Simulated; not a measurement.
# Single-point calculation, with input and output: K₂NaYF₆

The run: single-point calculation of K₂NaYF₆ (Fm-3m, 10 atoms in the cell). Method and program: DFT, PBE, plane waves, PAW, Ueff = 3 eV on Y d, no spin polarisation.

The structure derives from a Materials Project entry. Figures and captions count atoms from 1; the log counts them from 0 in places.

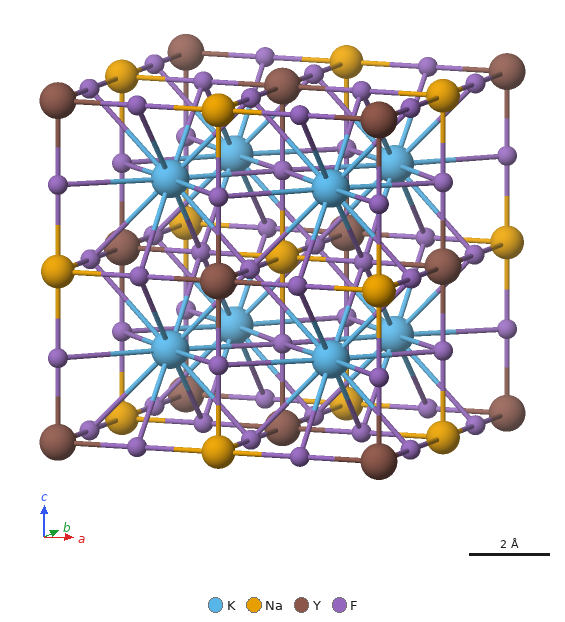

**Figure 1.** The structure (ball-and-stick view of the cell 4 times as large as that of the calculation, set on its symmetry axes, seen slightly off an axis).

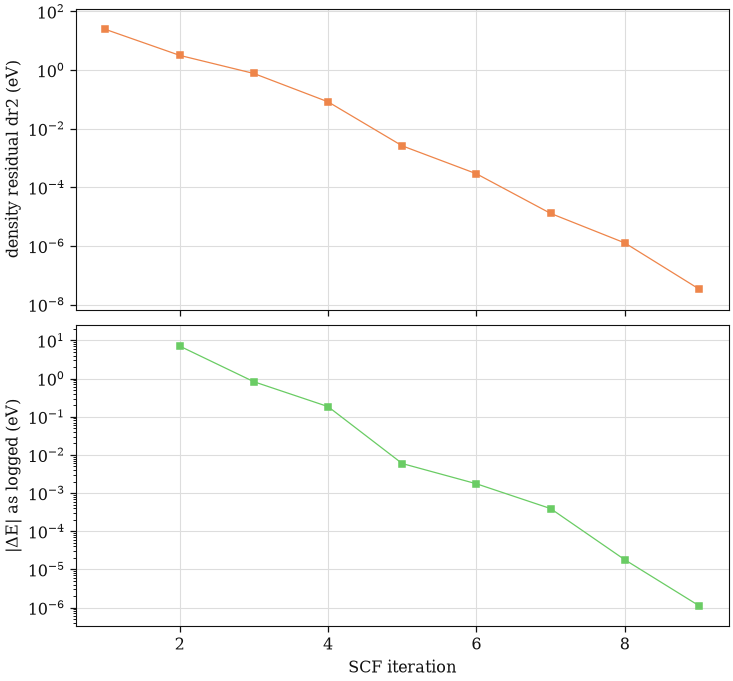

**Figure 2.** Convergence of the self-consistent field: density residual dr2 and size of the energy change against the SCF iteration. The residual falls at every step.

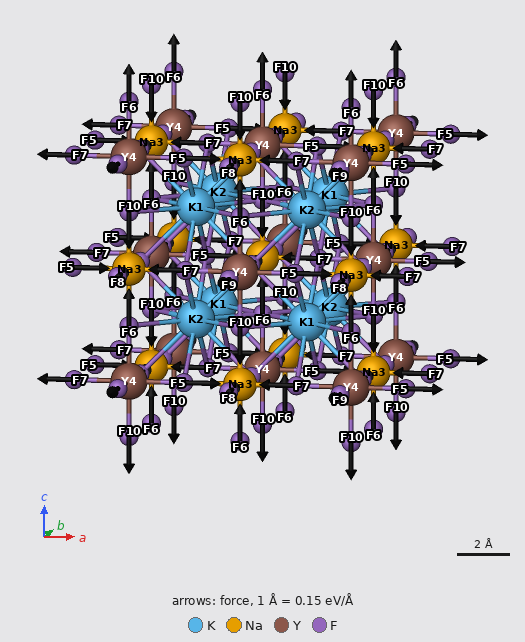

**Figure 3.** Forces on the atoms as black arrows (ball-and-stick view of the cell 4 times as large as that of the calculation, set on its symmetry axes, seen slightly off an axis; bonded neighbours outside the cell are drawn too; atoms are numbered from 1 in the order of the input). The largest act on all 6 F atoms (0.22 eV/Å). The geometry is not a stationary point of this energy.

The input that produced these results follows, with the program's output.

Input file
```yaml
crystal:
  lattice:
    - [0.0, 4.3588966685, 4.3588966685]
    - [4.3588966685, 0.0, 4.3588966685]
    - [4.3588966685, 4.3588966685, 0.0]
  atoms:
    - { symbol: K, position: [0.75, 0.75, 0.75] }
    - { symbol: K, position: [0.25, 0.25, 0.25] }
    - { symbol: Na, position: [0.5, 0.5, 0.5] }
    - { symbol: "Y", position: [0.0, 0.0, 0.0] }
    - { symbol: F, position: [0.7535069102, 0.2464930898, 0.2464930898] }
    - { symbol: F, position: [0.2464930898, 0.2464930898, 0.7535069102] }
    - { symbol: F, position: [0.2464930898, 0.7535069102, 0.7535069102] }
    - { symbol: F, position: [0.2464930898, 0.7535069102, 0.2464930898] }
    - { symbol: F, position: [0.7535069102, 0.2464930898, 0.7535069102] }
    - { symbol: F, position: [0.7535069102, 0.7535069102, 0.2464930898] }
basis:
  ecutwfc: 420
kpoints:
  mp_grid: { grid: [6, 6, 6] }
hamiltonian:
  xc: pbe
  hubbard: { sites: [{ species: "Y", l: d, u_eff: 3.0 }], double_counting: fll }
scf:
  occupations: { method: gaussian, width: 0.02 }
  eigensolver: { kind: davidson }
output:
  forces: true
  eigenvalues: true
  stress: true
```

Launched with:
```bash
dft run input.yaml --threads 2 --pin off --max-ram 5120MiB --backend cpu --events-out ev --progress --plain --runs-dir out
```

What the program printed
```
K: projections on atomic orbitals take those of the free atom [Ne] 3s2 3p6 4s1, of charge +0.00 (hamiltonian.pseudopotentials.projection_atoms); the dataset's partial waves leave at most 2.3e-7 of an orbital's norm unspanned inside its sphere
Na: projections on atomic orbitals take those of the free atom [He] 2s2 2p6 3s1, of charge +0.00 (hamiltonian.pseudopotentials.projection_atoms); the dataset's partial waves leave at most 1.8e-8 of an orbital's norm unspanned inside its sphere
Y: projections on atomic orbitals take those of the free atom [Ar 3d10] 4s2 4p6 4d1 5s2, of charge +0.00 (hamiltonian.pseudopotentials.projection_atoms); the dataset's partial waves leave at most 3.7e-6 of an orbital's norm unspanned inside its sphere
F: projections on atomic orbitals take those of the free atom [He] 2s2 2p5, of charge +0.00 (hamiltonian.pseudopotentials.projection_atoms); the dataset's partial waves leave at most 1.6e-8 of an orbital's norm unspanned inside its sphere
Engine: dft, x86_64-unknown-linux-gnu
Pseudopotentials: kind: paw
Pseudopotential: K, paw, valence charge 9, recommended cutoff 420 eV (normal), K.paw
Pseudopotential: Na, paw, valence charge 9, recommended cutoff 420 eV (normal), Na.paw
Pseudopotential: Y, paw, valence charge 11, recommended cutoff 420 eV (normal), Y.paw
Pseudopotential: F, paw, valence charge 7, recommended cutoff 420 eV (normal), F.paw
Functional definition: PBE
  parameter kappa = 0.804
  parameter beta = 0.06672455060314922
  exchange = pbe_x(kappa = kappa, mu = beta*pi^2/3)
  correlation = pbe_c(beta = beta)
davidson cushion auto → off  (block headroom 10 ≥ Hubbard manifold empty extent 5; pin scf.eigensolver.cushion to override)
Crystal: 10 atoms, lattice volume = 165.638 Å³
Basis set: ecut = 420 eV, 3287 PW (Γ), exchange–correlation on 90×90×90 points (8 copies of the dense FFT grid, shifted against one another)
Bands: 50, of which v1, the nominal top of the filled ones, is band 40 counted from 1 (39 counted from 0)
Symmetry: 48 space group operations
Space group: Fm-3m (ITA 225), of the structure as read, at distance tolerance 5.5e-5 Å
k-points: 16 of 216
Non-local potential: K, projectors of the file, l = 0: 3, l = 1: 2, l = 2: 2
Non-local potential: Na, projectors of the file, l = 0: 3, l = 1: 2, l = 2: 1
Non-local potential: Y, projectors of the file, l = 0: 3, l = 1: 2, l = 2: 2, l = 3: 1
Non-local potential: F, projectors of the file, l = 0: 2, l = 1: 2, l = 2: 1
PAW form: soft (Blöchl's): semilocal exchange-correlation on the pseudo side does not see the compensation charge
PAW one-centre angular grid: K, 110 points (default); XC on 64 Gauss nodes
PAW one-centre angular grid: Na, 110 points (default); XC on 64 Gauss nodes
PAW one-centre angular grid: Y, 590 points (default); XC on 64 Gauss nodes
PAW one-centre angular grid: F, 110 points (default); XC on 64 Gauss nodes
Initial density: superposition of atomic densities (chi_scale 0.1, normalization cell, long waves of neutral atoms under a Hubbard term (reshape's long-wave potential 0.01 eV rms, cloud 2.60 Å wide))
Initial wavefunctions: pseudopotential atomic-orbital guess
Functional: x = pbe(κ = 0.804, μ = 0.2195149727645171), c = pbe(β = 0.06672455060314922)
iter 1 solved again at ethr=3.02e-2 eV; its pass at ethr=1.00e-1 eV (dr2=2.41e1 eV) is discarded
SCF iter   1: F=—  HF=-13283.458075 eV  |F-HF|=—  |Δ(HF+E_count)|=         —  Δρ=1.32e-1  dr2=2.44e1  ethr=3.02e-2  ⟨swp⟩=3.8  Hψ=4203  notcnv=0
preconditioner: auto → Resta (q_TF=auto, 2.417 Å⁻¹)  ε∞=3.2  [insulator: Δε(μ)=3.890 eV  Ē_g=15.696 eV  σ=0.020 eV  W_gap=1.00  n_scr=50 (ndim 8)  ℏωp=23.4 eV  f_vac=0.000  D(μ)=0.00/eV (n_scr^D=0)  ε∞_Penn≈3.2]
SCF iter   2: F=—  HF=-13276.371242 eV  |F-HF|=—  |Δ(HF+E_count)|=    7.09e0  Δρ=4.88e-2  dr2=3.17e0  ethr=3.02e-2  ⟨swp⟩=5.4  Hψ=2270  notcnv=0  defer=9
SCF iter   3: F=—  HF=-13275.545415 eV  |F-HF|=—  |Δ(HF+E_count)|=   8.26e-1  Δρ=1.74e-2  dr2=7.64e-1  ethr=3.96e-3  ⟨swp⟩=4.9  Hψ=1852  notcnv=0  defer=10
SCF iter   4: F=—  HF=-13275.361428 eV  |F-HF|=—  |Δ(HF+E_count)|=   1.84e-1  Δρ=5.77e-3  dr2=8.25e-2  ethr=9.56e-4  ⟨swp⟩=6.1  Hψ=2221  notcnv=0  defer=12
iter 5 solved again at ethr=3.21e-6 eV; its pass at ethr=1.03e-4 eV (dr2=2.57e-3 eV) is discarded
SCF iter   5: F=—  HF=-13275.355499 eV  |F-HF|=—  |Δ(HF+E_count)|=   5.93e-3  Δρ=1.43e-3  dr2=2.60e-3  ethr=3.21e-6  ⟨swp⟩=5.0  Hψ=4170  notcnv=0  defer=8
SCF iter   6: F=—  HF=-13275.357246 eV  |F-HF|=—  |Δ(HF+E_count)|=   1.75e-3  Δρ=4.45e-4  dr2=2.90e-4  ethr=3.21e-6  ⟨swp⟩=3.9  Hψ=1886  notcnv=0  defer=4
SCF iter   7: F=—  HF=-13275.357638 eV  |F-HF|=—  |Δ(HF+E_count)|=   3.92e-4  Δρ=7.89e-5  dr2=1.29e-5  ethr=3.63e-7  ⟨swp⟩=3.9  Hψ=1946  notcnv=0  defer=5
SCF iter   8: F=—  HF=-13275.357655 eV  |F-HF|=—  |Δ(HF+E_count)|=   1.79e-5  Δρ=2.23e-5  dr2=1.27e-6  ethr=1.62e-8  ⟨swp⟩=3.7  Hψ=1899  notcnv=0  defer=2
SCF iter   9: F=-13275.357657 eV  HF=-13275.357657 eV  |F-HF|=1.92e-8  |Δ(HF+E_count)|=   1.12e-6  Δρ=4.48e-6  dr2=3.41e-8  ethr=1.59e-9  ⟨swp⟩=3.2  Hψ=1820  notcnv=0  defer=2
SCF 1 converged in 9 iterations: F = -13275.357657 eV  dr2 = 3.41e-8
  Residual-converged pass: ⟨swp⟩=3.5  Hψ=2064  notcnv=0  max |occ|·‖R‖ = 6.4e-6 eV (tolerance 6.7e-6 eV)  dr2=3.31e-8  dr2_onsite=2.07e-9  max |Δocc| = 0.0e0
  greatest PAW one-centre occupation: 0.999 electrons in one spin orbital (limit 2), on the Na atom at site 2 (counted from 0), in its partial waves of l = 0
SCF converged after 9 iterations
Free energy (F): -13275.357657 eV
Harris-Foulkes:  -13275.357657 eV  (|F-HF|=1.92e-8)
Internal energy: -13275.357657 eV  (E = F + TS)
E sigma→0 (E₀):  -13275.357657 eV
Fermi energy:    4.777067 eV
--- Per-component energies (eV) ---
  E_band       = -745.636297
  E_kinetic    = 2182.241051
  E_local      = -6770.467776  (includes V_loc(G=0)·N_el)
  E_nonlocal   = 630.194154
  E_hartree    = 2479.413215
  E_xc         = -968.059224
  E_vxc        = -1200.904009  (∫ρ·V_xc dr)
  E_hubbard    = 1.748174  (on-site DFT+U / exact-exchange correction)
  E_vhub       = 1.457380  (the Hubbard potential's part of the band-sum identity)
  E_paw        = -5855.444659  (= ΣΔE_a)
  E_vpaw       = -546.994623  (= ΣTr[D̂ρ^β])
  E_aug_tail   = 0.012193  (compensation charges beyond the density's cutoff)
  E_ewald      = -4974.994784
  E_smearing   = -0.000000  (= −TS)
  E_closure    = -0.000000  (closes the sum)
  Σ components = -13275.357657   (vs F -13275.357657, Δ=0.00e0)
--- Forces (eV/Å), atoms counted from 1 ---
  atom   1  K      0.00000000     0.00000000     0.00000000
  atom   2  K      0.00000000     0.00000000     0.00000000
  atom   3  Na     0.00000000     0.00000000     0.00000000
  atom   4  Y      0.00000000    -0.00000000     0.00000000
  atom   5  F      0.22083604    -0.00000000     0.00000000
  atom   6  F      0.00000000    -0.00000000     0.22083604
  atom   7  F     -0.22083604     0.00000000    -0.00000000
  atom   8  F      0.00000000     0.22083604     0.00000000
  atom   9  F     -0.00000000    -0.22083604    -0.00000000
  atom  10  F     -0.00000000     0.00000000    -0.22083604
  max |Σ_I F_I| component: 2.73e-17 eV/Å
--- Stress (GPa, compression-positive) ---
        3.589262       0.000000       0.000000
        0.000000       3.589262       0.000000
        0.000000      -0.000000       3.589262
  P = ⅓ Tr σ = 3.5893 GPa (35.893 kbar)
--- Band table (eV; the first three rows and the last of 16) ---
  k-point 0: bands = ["-44.5011", "-36.6790", "-24.9247", "-24.9108", "-18.7571", "-18.7571", "-18.7571", "-17.7779", "-17.5862", "-17.5862", "-16.4966", "-16.4966", "-16.4966", "-15.4429", "-15.4429", "-15.4429", "-8.4457", "-8.4457", "-8.4457", "-8.3844", "-8.3844", "-8.3844", "-0.3430", "0.1718", "0.1718", "0.1991", "0.1991", "0.1991", "0.6238", "0.6238", "0.6238", "1.1037", "1.1037", "1.1037", "1.3618", "1.3618", "1.3618", "1.5474", "1.5474", "1.5474", "8.0067", "10.7277", "10.7277", "10.7277", "11.0453", "11.0453", "11.5208", "11.5208", "11.5208", "13.1143"]
  k-point 1: bands = ["-44.5011", "-36.6790", "-24.9235", "-24.9086", "-18.7592", "-18.7445", "-18.7445", "-17.7906", "-17.6280", "-17.6280", "-16.4537", "-16.4471", "-16.4471", "-15.4757", "-15.4617", "-15.4617", "-8.4397", "-8.4397", "-8.4342", "-8.3865", "-8.3865", "-8.3798", "-0.2671", "0.1100", "0.1100", "0.1918", "0.2394", "0.2394", "0.5717", "0.7117", "0.7117", "1.0479", "1.0479", "1.1305", "1.2251", "1.3401", "1.3401", "1.5045", "1.5045", "1.5184", "8.2930", "10.7529", "10.7580", "10.7580", "11.1759", "11.1759", "11.5303", "11.6760", "11.6760", "12.9135"]
  k-point 2: bands = ["-44.5011", "-36.6789", "-24.9200", "-24.9056", "-18.7636", "-18.7176", "-18.7176", "-17.8144", "-17.7067", "-17.7067", "-16.3605", "-16.3504", "-16.3504", "-15.5503", "-15.5037", "-15.5037", "-8.4248", "-8.4248", "-8.4074", "-8.3936", "-8.3936", "-8.3744", "-0.0995", "0.0200", "0.0200", "0.2332", "0.3527", "0.3527", "0.4624", "0.7894", "0.7894", "0.8935", "0.9873", "0.9873", "1.2020", "1.3045", "1.3045", "1.3923", "1.3923", "1.4419", "9.0466", "10.8190", "10.8248", "10.8248", "11.0875", "11.5266", "11.5266", "11.9988", "11.9988", "13.0126"]
  k-point 15: bands = ["-44.4993", "-36.6789", "-24.9142", "-24.9040", "-18.7625", "-18.7614", "-18.7363", "-17.7631", "-17.6519", "-17.6256", "-16.4942", "-16.4933", "-16.3532", "-15.5194", "-15.4430", "-15.4426", "-8.4227", "-8.4143", "-8.4108", "-8.3850", "-8.3674", "-8.3618", "-0.3843", "0.0540", "0.0909", "0.2496", "0.3301", "0.6358", "0.7337", "0.7861", "0.8199", "0.8363", "0.8806", "0.9460", "1.0405", "1.1285", "1.1891", "1.2530", "1.2887", "1.4700", "10.4795", "10.8935", "11.0026", "11.0126", "11.0265", "11.3436", "11.4087", "11.9402", "12.3831", "12.7014"]
Occupation matrices written to [file]
```

Results in brief

- outcome: converged
- space group (tolerance 0.01 Å): Fm-3m (225)
- electrons treated: 80
- free energy: −13275.3577 eV
- Fermi energy: 4.777 eV
- gap on the k-point mesh: 6.46 eV
- pressure: 3.59 GPa
- largest force (length of the vector): 0.221 eV/Å
- hardware: 2 threads of AMD EPYC (Zen 3), 189 GiB of memory available, shared host
- wall time: 13 s (CPU time 25 s)
- peak memory: 0.6 GiB

Settings chosen away from the usual ones: scf.eigensolver.kind set to davidson; hamiltonian.hubbard set to {"sites": [{"species": "Y", "l": "d", "u_eff": 3.0}], "double_counting": "fll"}.
